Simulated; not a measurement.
## Electronic structure of Mg₂Ti in real space

The calculation's input:

```
crystal:
  lattice:
    - [2.647024162, 1.5282601125, 5.1379930041]
    - [-2.647024162, 1.5282601125, 5.1379930041]
    - [0.0, -3.0565202249, 5.1379930041]
  atoms:
    - { symbol: Mg, position: [0.331484, 0.0, 0.668516] }
    - { symbol: Mg, position: [0.0, 0.668516, 0.331484] }
    - { symbol: Mg, position: [0.5, 0.5, 0.5] }
    - { symbol: Mg, position: [0.668516, 0.331484, 0.0] }
    - { symbol: Ti, position: [0.832423, 0.832423, 0.832423], spin: 1.53 }
    - { symbol: Ti, position: [0.167577, 0.167577, 0.167577], spin: 1.53 }
basis:
  ecutwfc: 420
kpoints:
  mp_grid: { grid: [12, 12, 12] }
hamiltonian:
  xc: pbe
scf:
  occupations: { method: gaussian, width: 0.1 }
output:
  forces: true
  stress: true
  eigenvalues: true
  populations: true
  write_density: true
  write_potential: true
  elf: true
  volumetric_format: npy
magnetization:
  spin_polarized: true
```

Command:

```sh
dft run input.yaml --threads 1 --pin off --max-ram 2560MiB --backend cpu --events-out ev --progress --plain --runs-dir out
```

Below, planes, directions and counts refer to the conventional cell (a = 5.29 Å, b = 5.29 Å, c = 15.41 Å, α = 90.00°, β = 90.00°, γ = 120.00°).

Space group R32; a structure from a database of computed crystals, not necessarily the ambient phase; spin-polarised.

Computed with DFT PBE, scalar-relativistic, plane waves, PAW.

Core electrons are frozen (PAW), and the valence fields are smoothed inside the atomic spheres.

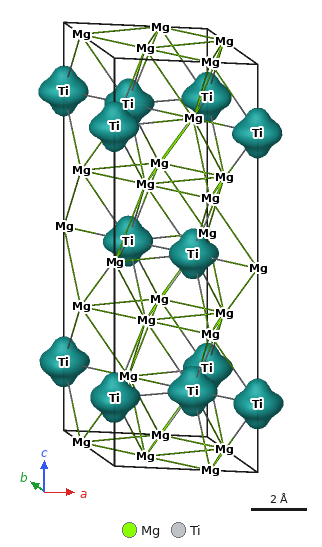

Figure 1. Isosurface of the spin density at +0.15 e/Å³ (teal), seen slightly off an axis. Sticks mark near contacts.

Question: Which atoms carry the moments, and with what signs?

Answer: The spin density sits on Ti: +1.4 μB (×6) in one cell of 18 atoms, with smaller moments on Mg (up to +0.05 μB): parallel moments (a ferromagnetic arrangement) in this solution. The cell of the calculation (6 atoms) carries 4.0 μB of net spin moment.

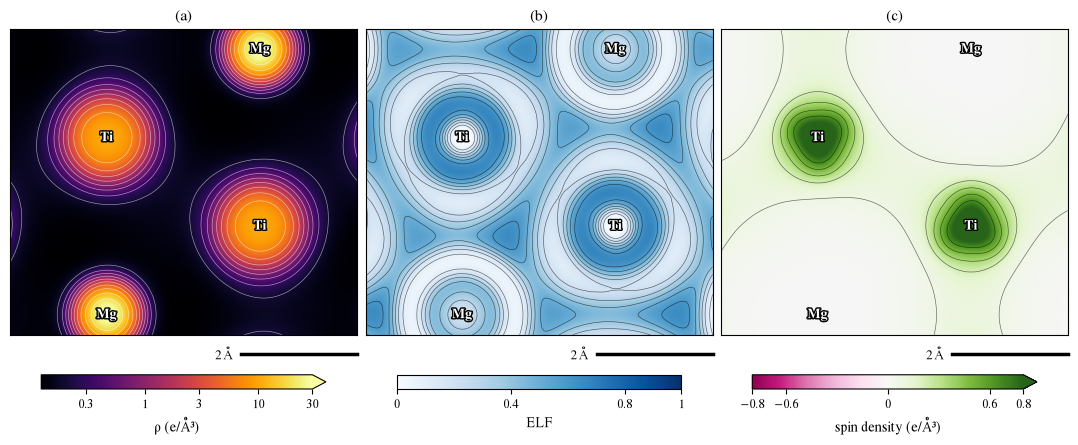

Figure 2. (a) valence electron density; (b) electron localisation function; (c) spin density (up minus down) on the (001) plane of the conventional cell.

Question: Describe what can be read from this map.

Answer: The plane passes through Mg and Ti nuclei. Mg–Ti (3.06 Å): ρ is about 0.13 e/Å³ halfway; the ELF is about 0.35 at the midpoint. Ti–Ti (3.06 Å): the density is about 0.17 e/Å³ at the midpoint; the ELF is about 0.45 at the midpoint. Between the atoms the lowest density in this plane is 0.12 e/Å³. The features right at Ti lie inside the PAW spheres, where the map follows smoothed inner orbitals and isn't to be read closely.

Question: Does the calculation make it a metal, or give it a gap?

Answer: It is gapless in this calculation (a metal or semimetal).

The PBE single point behind this (6 atoms in its input) took 4.6 min (wall time) on one thread of Arm Neoverse V2, with a peak memory of 1.3 GiB. The host was shared, so the time is rough. The program was a development build.
